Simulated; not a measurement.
**BaS (Fm-3m): from the cell to its phonons**

Wanted: phonon frequencies of BaS (Fm-3m) and what follows from them.

Main program and level: unnamed code; DFT LDA, scalar-relativistic, plane waves, PAW; PAW set soft_1.

## 1. Starting point

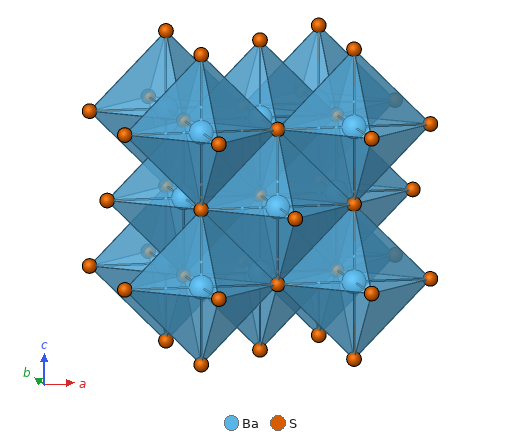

Start, viewed slightly off an axis; barium blue, sulfur orange. This picture shows the conventional cell, with its axes. Some periodic images of atoms are drawn too.

## 2. Relaxation

Harmonic phonons are second derivatives at a point where the forces vanish, and they are wanted at zero stress, so atoms and cell are relaxed first.

The input, input.yaml:

```yaml
crystal:
  lattice:
    - [0.0, 3.19375, 3.19375]
    - [3.19375, 0.0, 3.19375]
    - [3.19375, 3.19375, 0.0]
  atoms:
    - { symbol: Ba, position: [0.0, 0.0, 0.0] }
    - { symbol: S, position: [0.5, 0.5, 0.5] }
kpoints:
  mp_grid: { grid: [8, 8, 8] }
hamiltonian:
  xc: lda
  pseudopotentials: { kind: paw, paw: { folder: soft_1 }, xc_functional: pbe }
scf:
  occupations: { method: gaussian, width: 0.02 }
output:
  forces: true
  stress: true
  eigenvalues: true
  write_density: true
  write_potential: true
  elf: true
  volumetric_format: npy
relax:
  adjacent_minimum: "off"
  f_tol: 0.005
  max_steps: 80
  cell: { stress_tol: 0.05 }
```

Run with:

```
dft run input.yaml --threads 4 --pin off --max-ram 10240MiB --backend cpu --events-out ev --progress --plain --runs-dir out
```

Numbers of over 12 decimals in the logs are rounded to 6 here.

Log:

```text
Engine: dft, x86_64-unknown-linux-gnu
Pseudopotentials: kind: paw
Pseudopotential: Ba, paw, valence charge 10, recommended cutoff 420 eV (normal), soft_1/Ba.paw
Pseudopotential: S, paw, valence charge 6, recommended cutoff 420 eV (normal), soft_1/S.paw
Functional definition: SPW92
  exchange = slater_x
  correlation = pw_c
Crystal: 2 atoms, lattice volume = 65.153 Å³
Basis set: ecut = 420 eV, 1243 PW (Γ)
Bands: 12, of which v1, the nominal top of the filled ones, is band 8 counted from 1 (7 counted from 0)
Symmetry: 48 space group operations
Space group: Fm-3m (ITA 225), of the structure as read, at distance tolerance 4.0e-5 Å
k-points: 29 of 512
Non-local potential: Ba, projectors of the file, l = 0: 3, l = 1: 2, l = 2: 2, l = 3: 2
Non-local potential: S, projectors of the file, l = 0: 2, l = 1: 2, l = 2: 1
PAW form: soft (Blöchl's): semilocal exchange-correlation on the pseudo side does not see the compensation charge
PAW frozen core: Ba, regenerated for the run's functional, and the local potential with it (the file was generated under x = pbe(κ = 0.804, μ = 0.219515), c = pbe(β = 0.066725))
PAW frozen core: S, regenerated for the run's functional, and the local potential with it (the file was generated under x = pbe(κ = 0.804, μ = 0.219515), c = pbe(β = 0.066725))
PAW one-centre angular grid: Ba, 194 points (default); XC on 64 Gauss nodes
PAW one-centre angular grid: S, 110 points (default); XC on 64 Gauss nodes
Initial density: superposition of atomic densities (chi_scale 0.1, normalization cell, long waves kept (reshape's long-wave potential 0.00 eV rms))
Initial wavefunctions: pseudopotential atomic-orbital guess
Functional: x = slater, c = lda
SCF iter   1: F=—  HF=-6653.749314 eV  |F-HF|=—  |Δ(HF+E_count)|=         —  Δρ=2.20e-2  dr2=5.60e-1  ethr=3.10e-3  ⟨swp⟩=10.4  Hψ=3090  notcnv=0
preconditioner: auto → none  [insulator: Δε(μ)=1.691 eV  Ē_g=11.829 eV  σ=0.020 eV  W_gap=1.00  n_scr=14 (ndim 8)  ℏωp=17.2 eV  f_vac=0.000  D(μ)=0.00/eV (n_scr^D=0)  ε∞_Penn≈3.1]
SCF iter   2: F=—  HF=-6653.570946 eV  |F-HF|=—  |Δ(HF+E_count)|=   1.78e-1  Δρ=8.60e-3  dr2=9.90e-2  ethr=3.10e-3  ⟨swp⟩=3.1  Hψ=973  notcnv=0
SCF iter   3: F=—  HF=-6653.554593 eV  |F-HF|=—  |Δ(HF+E_count)|=   1.64e-2  Δρ=4.71e-3  dr2=1.78e-2  ethr=6.19e-4  ⟨swp⟩=2.2  Hψ=548  notcnv=0
SCF iter   4: F=—  HF=-6653.552087 eV  |F-HF|=—  |Δ(HF+E_count)|=   2.51e-3  Δρ=9.27e-4  dr2=6.46e-4  ethr=1.11e-4  ⟨swp⟩=2.9  Hψ=603  notcnv=0
SCF iter   5: F=—  HF=-6653.552150 eV  |F-HF|=—  |Δ(HF+E_count)|=   6.39e-5  Δρ=9.50e-5  dr2=3.32e-6  ethr=4.04e-6  ⟨swp⟩=2.1  Hψ=584  notcnv=0
SCF iter   6: F=—  HF=-6653.552151 eV  |F-HF|=—  |Δ(HF+E_count)|=   6.06e-7  Δρ=1.62e-5  dr2=2.70e-7  ethr=2.08e-8  ⟨swp⟩=2.2  Hψ=573  notcnv=0
SCF iter   7: F=-6653.552151 eV  HF=-6653.552151 eV  |F-HF|=2.02e-9  |Δ(HF+E_count)|=   1.18e-7  Δρ=1.68e-6  dr2=3.02e-9  ethr=6.25e-10  ⟨swp⟩=10.1  Hψ=2779  notcnv=0
SCF 1 converged in 7 iterations: F = -6653.552151 eV  dr2 = 3.02e-9
  greatest PAW one-centre occupation: 0.956 electrons in one spin orbital (limit 2), on the Ba atom at site 0 (counted from 0), in its partial waves of l = 0
relax step   1: F+E_penalty+E_count = -6653.55215086 eV  Δ(F+E_penalty+E_count) = +0.000e0 eV  max|allowed force component| = 3.073e-30 eV/Å  Δτ_max = 0.0000 Å  P = -2.470 GPa  Ω = 65.153 Å³  (7 SCF iters, dr2 threshold 1.00e-7 eV, accepted)
Crystal: 2 atoms, lattice volume = 60.513 Å³
Initial density: handed on by an earlier stage of this run
Initial wavefunctions: those handed on with the density
iter 1 solved again at ethr=1.09e-5 eV; its pass at ethr=3.10e-3 eV (dr2=1.75e-3 eV) is discarded
SCF iter   1: F=—  HF=-6653.577919 eV  |F-HF|=—  |Δ(HF+E_count)|=         —  Δρ=1.25e-3  dr2=1.69e-3  ethr=1.09e-5  ⟨swp⟩=2.0  Hψ=3565  notcnv=0
preconditioner: auto → none  [insulator: Δε(μ)=1.869 eV  Ē_g=11.944 eV  σ=0.020 eV  W_gap=1.00  n_scr=14 (ndim 8)  ℏωp=17.9 eV  f_vac=0.000  D(μ)=0.00/eV (n_scr^D=0)  ε∞_Penn≈3.2]
SCF iter   2: F=—  HF=-6653.577665 eV  |F-HF|=—  |Δ(HF+E_count)|=   2.54e-4  Δρ=6.75e-4  dr2=3.33e-4  ethr=1.05e-5  ⟨swp⟩=3.0  Hψ=652  notcnv=0
SCF iter   3: F=—  HF=-6653.577714 eV  |F-HF|=—  |Δ(HF+E_count)|=   4.93e-5  Δρ=2.89e-4  dr2=9.48e-5  ethr=2.08e-6  ⟨swp⟩=2.0  Hψ=437  notcnv=0
SCF iter   4: F=—  HF=-6653.577689 eV  |F-HF|=—  |Δ(HF+E_count)|=   2.45e-5  Δρ=6.02e-5  dr2=2.58e-6  ethr=5.93e-7  ⟨swp⟩=2.0  Hψ=451  notcnv=0
SCF iter   5: F=-6653.577690 eV  HF=-6653.577690 eV  |F-HF|=2.53e-9  |Δ(HF+E_count)|=   4.67e-7  Δρ=1.03e-5  dr2=5.56e-8  ethr=1.25e-9  ⟨swp⟩=8.8  Hψ=2874  notcnv=0
SCF 2 converged in 5 iterations: F = -6653.577690 eV  dr2 = 5.56e-8
relax step   2: F+E_penalty+E_count = -6653.57768983 eV  Δ(F+E_penalty+E_count) = -2.554e-2 eV  max|allowed force component| = 2.334e-30 eV/Å  Δτ_max = 0.0000 Å  P = +1.000 GPa  Ω = 60.513 Å³  energy of the carried Pulay correction = +7.919e-4 eV  (5 SCF iters, dr2 threshold 2.00e-7 eV, accepted)
Crystal: 2 atoms, lattice volume = 61.780 Å³
iter 1 solved again at ethr=1.22e-6 eV; its pass at ethr=3.10e-3 eV (dr2=1.95e-4 eV) is discarded
SCF iter   1: F=—  HF=-6653.580980 eV  |F-HF|=—  |Δ(HF+E_count)|=         —  Δρ=3.51e-4  dr2=1.34e-4  ethr=1.22e-6  ⟨swp⟩=2.7  Hψ=3248  notcnv=0
preconditioner: auto → none  [insulator: Δε(μ)=1.921 eV  Ē_g=11.898 eV  σ=0.020 eV  W_gap=1.00  n_scr=14 (ndim 8)  ℏωp=17.7 eV  f_vac=0.000  D(μ)=0.00/eV (n_scr^D=0)  ε∞_Penn≈3.2]
SCF iter   2: F=—  HF=-6653.580962 eV  |F-HF|=—  |Δ(HF+E_count)|=   1.74e-5  Δρ=1.84e-4  dr2=2.60e-5  ethr=8.35e-7  ⟨swp⟩=2.0  Hψ=574  notcnv=0
SCF iter   3: F=—  HF=-6653.580967 eV  |F-HF|=—  |Δ(HF+E_count)|=   4.12e-6  Δρ=6.74e-5  dr2=5.32e-6  ethr=1.62e-7  ⟨swp⟩=2.0  Hψ=435  notcnv=0
SCF iter   4: F=—  HF=-6653.580965 eV  |F-HF|=—  |Δ(HF+E_count)|=   1.31e-6  Δρ=1.74e-5  dr2=2.69e-7  ethr=3.33e-8  ⟨swp⟩=2.0  Hψ=455  notcnv=0
SCF iter   5: F=-6653.580965 eV  HF=-6653.580965 eV  |F-HF|=1.47e-9  |Δ(HF+E_count)|=   1.06e-8  Δρ=3.43e-6  dr2=7.86e-9  ethr=1.25e-9  ⟨swp⟩=10.6  Hψ=2748  notcnv=0
SCF 3 converged in 5 iterations: F = -6653.580965 eV  dr2 = 7.86e-9
relax step   3: F+E_penalty+E_count = -6653.58096530 eV  Δ(F+E_penalty+E_count) = -3.275e-3 eV  max|allowed force component| = 2.662e-30 eV/Å  Δτ_max = 0.0000 Å  P = -0.095 GPa  Ω = 61.780 Å³  energy of the carried Pulay correction = +5.698e-4 eV  (5 SCF iters, dr2 threshold 2.00e-7 eV, accepted)
[...]
relax step   4: F+E_penalty+E_count = -6653.58101905 eV  Δ(F+E_penalty+E_count) = -5.376e-5 eV  max|allowed force component| = 1.479e-30 eV/Å  Δτ_max = 0.0000 Å  P = -0.003 GPa  Ω = 61.668 Å³  energy of the carried Pulay correction = +5.892e-4 eV  (4 SCF iters, dr2 threshold 2.25e-8 eV, accepted)
Initial wavefunctions: pseudopotential atomic-orbital guess (no wavefunctions were taken with the density)
iter 1 solved again at ethr=1.16e-6 eV; its pass at ethr=3.10e-3 eV (dr2=1.86e-4 eV) is discarded
SCF iter   1: F=—  HF=-6653.580399 eV  |F-HF|=—  |Δ(HF+E_count)|=         —  Δρ=4.95e-5  dr2=1.49e-7  ethr=1.16e-6  ⟨swp⟩=3.5  Hψ=4103  notcnv=0
eigensolver tolerance schedule: the retry pair's looser diagonalisation over-reported the residual by 1243.80 of it (diagonalisation noise at 0.87 of the residual, at the tolerance the schedule requests for it); recorded, not acted on — ethr = c·dr2/N_el stays at c = 1.0e-1
SCF iter   2: F=—  HF=-6653.580399 eV  |F-HF|=—  |Δ(HF+E_count)|=   5.42e-8  Δρ=2.47e-5  dr2=3.67e-8  ethr=9.32e-10  ⟨swp⟩=2.4  Hψ=571  notcnv=0
SCF iter   3: F=—  HF=-6653.580399 eV  |F-HF|=—  |Δ(HF+E_count)|=   8.15e-8  Δρ=2.64e-6  dr2=8.09e-9  ethr=2.29e-10  ⟨swp⟩=2.0  Hψ=434  notcnv=0
SCF iter   4: F=—  HF=-6653.580399 eV  |F-HF|=—  |Δ(HF+E_count)|=   2.41e-9  Δρ=3.33e-7  dr2=3.16e-11  ethr=5.06e-11  ⟨swp⟩=2.0  Hψ=442  notcnv=0
SCF iter   5: F=-6653.580399 eV  HF=-6653.580399 eV  |F-HF|=2.73e-12  |Δ(HF+E_count)|=  2.09e-11  Δρ=1.18e-7  dr2=3.61e-12  ethr=1.00e-12  ⟨swp⟩=6.2  Hψ=1543  notcnv=0
SCF 5 converged in 5 iterations: F = -6653.580399 eV  dr2 = 3.61e-12
relax step   5: F+E_penalty+E_count = -6653.58039912 eV  Δ(F+E_penalty+E_count) = +6.199e-4 eV  max|allowed force component| = 1.085e-30 eV/Å  Δτ_max = 0.0000 Å  P = +0.001 GPa  Ω = 61.668 Å³  stress off target by 8.32e-4 GPa  SCF on the basis re-selected at this cell (its energy is not comparable with the rows above)  (5 SCF iters)
basis re-selected at this cell: Δ(F+E_penalty+E_count) = +6.199e-4 eV, ΔP = +0.004 GPa vs the last step (what re-selecting the basis moved, of the pressure what is left beyond the Pulay correction that the steps carried, after the strain that the cell walked since its last selection, with what the two solves' SCF thresholds leave and, on support functions, any second-order correction that the steps lacked; it is no measure of the basis error at this ecutwfc). The dense FFT grid was sized anew with the basis: this SCF ran on 30×30×30 points, the steps before it on 32×32×32, so part of this shift can come from that change (see relax.cell in the input reference). [rest of the remark cut]
SCF converged after 5 iterations
Free energy (F): -6653.580399 eV
Harris-Foulkes:  -6653.580399 eV  (|F-HF|=2.73e-12)
Internal energy: -6653.580399 eV  (E = F + TS)
E sigma→0 (E₀):  -6653.580399 eV
Fermi energy:    7.040781 eV
--- Per-component energies (eV) ---
  E_band       = -45.338202
  E_kinetic    = 267.039799
  E_local      = -416.700031  (includes V_loc(G=0)·N_el)
  E_nonlocal   = 131.871062
  E_hartree    = 120.155473
  E_xc         = -286.013735
  E_vxc        = -213.128539  (∫ρ·V_xc dr)
  E_paw        = -5604.410147  (= ΣΔE_a)
  E_vpaw       = -54.731408  (= ΣTr[D̂ρ^β])
  E_aug_tail   = -0.000004  (compensation charges beyond the density's cutoff)
  E_ewald      = -865.958534
  E_core_change = 0.435718  (= ΣΔE_core)
  E_smearing   = -0.000000  (= −TS)
  E_closure    = 0.000000  (closes the sum)
  Σ components = -6653.580399   (vs F -6653.580399, Δ=0.00e0)
--- Forces (eV/Å), atoms counted from 1 ---
  atom   1  Ba     0.00000000     0.00000000    -0.00000000
  atom   2  S      0.00000000     0.00000000    -0.00000000
  max |Σ_I F_I| component: 3.22e-30 eV/Å
--- Stress (GPa, compression-positive) ---
        0.000832      -0.000000      -0.000000
       -0.000000       0.000832      -0.000000
       -0.000000      -0.000000       0.000832
  P = ⅓ Tr σ = 0.0008 GPa (0.008 kbar)
--- Band table (eV; the first three rows and the last of 29) ---
  k-point 0: bands = [... 4 lower, -4.2567, 6.0832, 6.0832, 6.0832, 9.7506, 9.9016, 9.9016, 9.9016]
  k-point 1: bands = [... 4 lower, -3.7925, 5.6475, 5.8625, 5.8625, 9.8745, 10.1384, 10.1384, 10.3815]
  k-point 2: bands = [... 4 lower, -3.2432, 4.8651, 5.4270, 5.4270, 10.0640, 10.8053, 10.8053, 11.6474]
  k-point 28: bands = [... 4 lower, -3.4276, 4.9102, 5.6828, 5.6828, 10.2578, 10.2578, 12.6337, 13.1119]
--- Relaxed structure (4 steps of the walk, 4 accepted, 1 SCFs on fresh bases) ---
  F+E_penalty+E_count = -6653.58039912 eV   max|allowed force component| = 1.085e-30 eV/Å   (the final SCF, on the basis selected at the relaxed cell)
  cell:  # Å, volume = 61.6683 Å³
    - [0, 3.135769, 3.135769]
    - [3.135769, 0, 3.135769]
    - [3.135769, 3.135769, 0]
  atoms:
    - { symbol: Ba, position: [0, 0, 0] }
    - { symbol: S, position: [0.5, 0.5, 0.5] }
```

Run time: 3 s. Hardware: 4 threads of Intel Xeon Platinum 8488C (Sapphire Rapids), shared host; peak memory 0.4 GiB.

Relaxation path:

| step | energy less that of the first step (eV) | largest force component (eV/Å) | pressure (GPa) | volume (Å³) |
| --- | --- | --- | --- | --- |
| 1 | 0.0000 | 0.0000 | -2.47 | 65.15 |
| 2 | -0.0255 | 0.0000 | 1.00 | 60.51 |
| 3 | -0.0288 | 0.0000 | -0.09 | 61.78 |
| 4 | -0.0289 | 0.0000 | 0.00 | 61.67 |
| 5* | -0.0282 | 0.0000 | 0.00 | 61.67 |

Relaxation steps marked * repeat the geometry before them on a plane-wave basis chosen anew for their cell, so energy and pressure can jump there.

The run keeps the 48 symmetry operations that it works with, so distortions that break them were not tested.

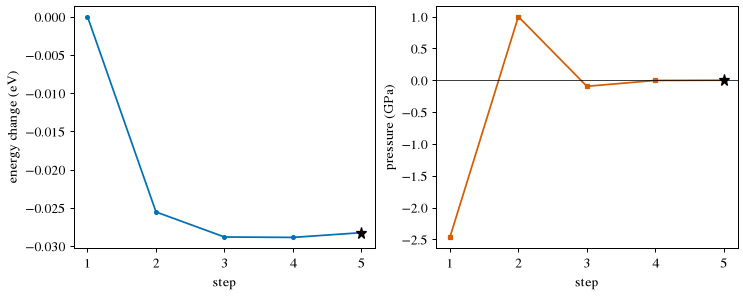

Energy and pressure along the relaxation. Stars mark steps on a basis chosen anew.

| conventional cell, symmetrised | before | after | change |
| --- | --- | --- | --- |
| a (Å) | 6.388 | 6.272 | -1.8 % |
| b (Å) | 6.388 | 6.272 | -1.8 % |
| c (Å) | 6.388 | 6.272 | -1.8 % |
| volume (Å³/atom) | 32.58 | 30.83 | -5.3 % |

Final coordinates:

```
Ba S
1.0
     0.00000    3.13577    3.13577
     3.13577    0.00000    3.13577
     3.13577    3.13577    0.00000
Ba S
1 1
Direct
  0.00000 0.00000 0.00000
  0.50000 0.50000 0.50000
```

Numbers from this step:

| Quantity | Value |
| --- | --- |
| pressure | 8.32e-4 GPa |
| gap on the k-mesh | 1.915 eV |
| volume per atom | 30.83 Å³ |
| direct gap on mesh | 1.985 eV |

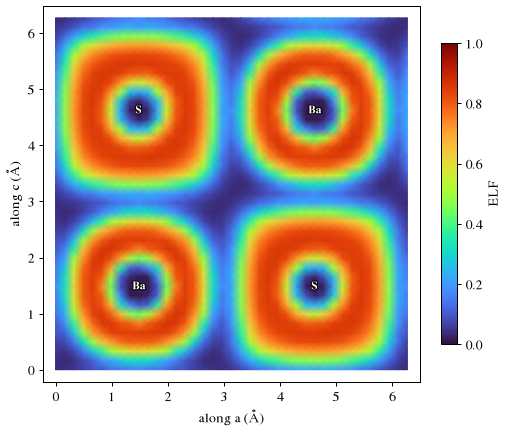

ELF in the ac plane of the conventional cell at fractional y = 0.000, with atoms of Ba and S within 0.2 Å of it. It is the smooth field of the valence electrons, not physical close to the nuclei. The map starts off the cell's origin, so that atoms lie inside it.

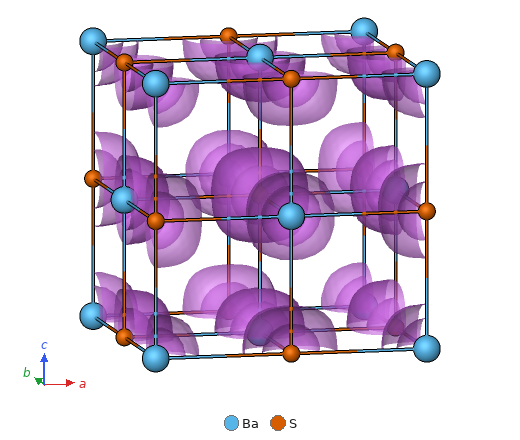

Surface of ELF = 0.79.

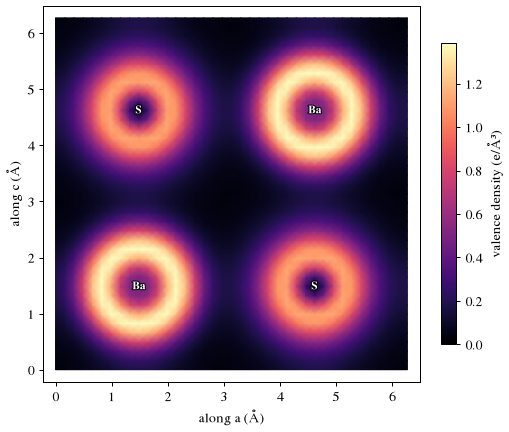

Valence density in the ac plane of the conventional cell at fractional y = 0.000, with atoms of Ba and S within 0.2 Å of it. It is the smooth field of the valence electrons, not physical close to the nuclei. The map starts off the cell's origin, so that atoms lie inside it.

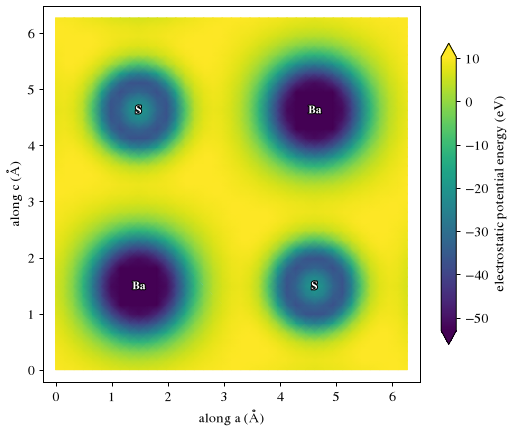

Electrostatic potential energy in the ac plane of the conventional cell at fractional y = 0.000, with atoms of Ba and S within 0.2 Å of it. With pseudopotentials it is smooth inside the atoms' cores, unlike the true potential. The map starts off the cell's origin, so that atoms lie inside it.

In this step the volume went from 32.58 to 30.83 Å³/atom.

## 3. Relaxing to small forces for the phonons

Phonons need a cell at rest on their own settings, so the relaxation is repeated with tight tolerances on forces and stress, using the mesh and the filling of the phonon run that follows.

input.yaml, the sections that differ from step 2:

```yaml
crystal:
  lattice:
    - [0.0, 3.1357693422, 3.1357693422]
    - [3.1357693422, 0.0, 3.1357693422]
    - [3.1357693422, 3.1357693422, 0.0]
  atoms:
    - { symbol: Ba, position: [0.0, 0.0, 0.0] }
    - { symbol: S, position: [0.5, 0.5, 0.5] }
scf:
  occupations: { method: fixed }
relax:
  adjacent_minimum: "off"
  f_tol: 0.001
  max_steps: 60
  cell: { stress_tol: 0.01 }
# kpoints, hamiltonian, output: as in step 2
```

Log:

```text
[...]
Crystal: 2 atoms, lattice volume = 61.668 Å³
Basis set: ecut = 420 eV, 1243 PW (Γ)
Bands: 12, of which v1, the nominal top of the filled ones, is band 8 counted from 1 (7 counted from 0)
Symmetry: 48 space group operations
[...]
k-points: 29 of 512
[...]
k-point 28: bands = [... 4 lower, -3.4276, 4.9102, 5.6828, 5.6828, 10.2578, 10.2578, 12.6337, 13.1119]
--- Relaxed structure (1 steps of the walk, 1 accepted, 1 SCFs on fresh bases) ---
[...]
cell:  # Å, volume = 61.6683 Å³
    - [0.0, 3.1357693422, 3.1357693422]
    - [3.1357693422, 0.0, 3.1357693422]
    - [3.1357693422, 3.1357693422, 0.0]
  atoms:
    - { symbol: Ba, position: [0.0, 0.0, 0.0] }
    - { symbol: S, position: [0.5, 0.5, 0.5] }
[key lines of the parts left out:]
SCF converged after 6 iterations
Free energy (F): -6653.580399 eV
Fermi energy:    6.083156 eV
P = ⅓ Tr σ = 0.0008 GPa (0.008 kbar)
```

Run time: 0.92 s. Hardware: 4 threads; peak memory 0.39 GiB.

Little changed from the start: no atom moved by 0.005 Å and no cell edge by 0.1 %.

This step gave:

| Quantity | Value |
| --- | --- |
| pressure | 8.33e-4 GPa |

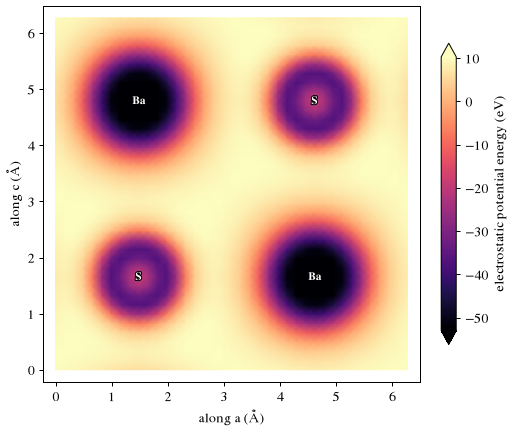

Electrostatic potential energy in the ac plane of the conventional cell at fractional y = 0.000, with atoms of Ba and S within 0.2 Å of it. With pseudopotentials it is smooth inside the atoms' cores, unlike the true potential. The map starts off the cell's origin, so that atoms lie inside it.

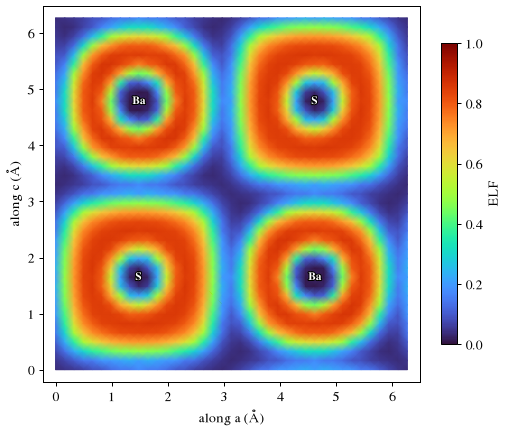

ELF in the ac plane of the conventional cell at fractional y = 0.000, with atoms of Ba and S within 0.2 Å of it. It is the smooth field of the valence electrons, not physical close to the nuclei. The map starts off the cell's origin, so that atoms lie inside it.

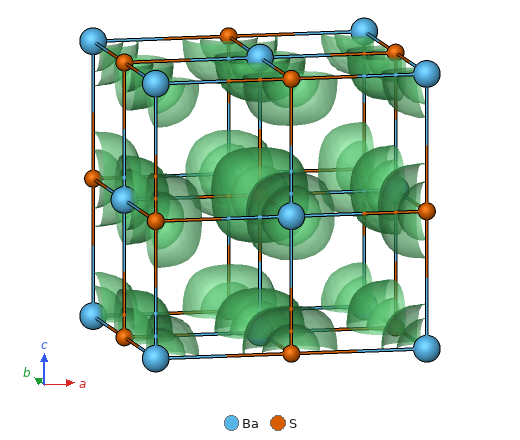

Surface of ELF = 0.79.

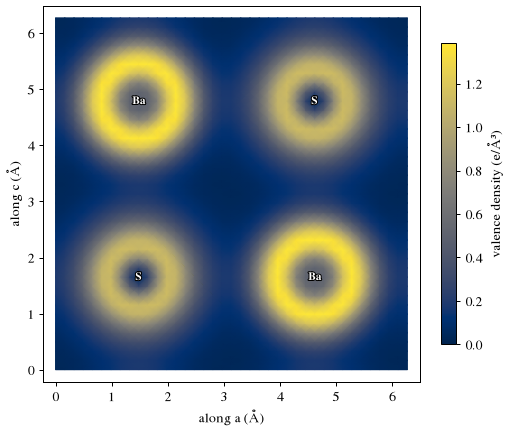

Valence density in the ac plane of the conventional cell at fractional y = 0.000, with atoms of Ba and S within 0.2 Å of it. It is the smooth field of the valence electrons, not physical close to the nuclei. The map starts off the cell's origin, so that atoms lie inside it.

The forces vanish by symmetry and the pressure is 0.001 GPa, within the tolerances set. The cell now holds 30.83 Å³/atom.

(Continued in part 2 of 3.)

[Logs are printed without paths, hosts, clocks, repeated set-up lines and the standing remarks that a program may print on its own settings, such as how far it seeks lower states.]

[Hosts, paths, dates, database ids (printed as entryN), source tags and the programs' standing remarks are cut or masked in the printed files.]
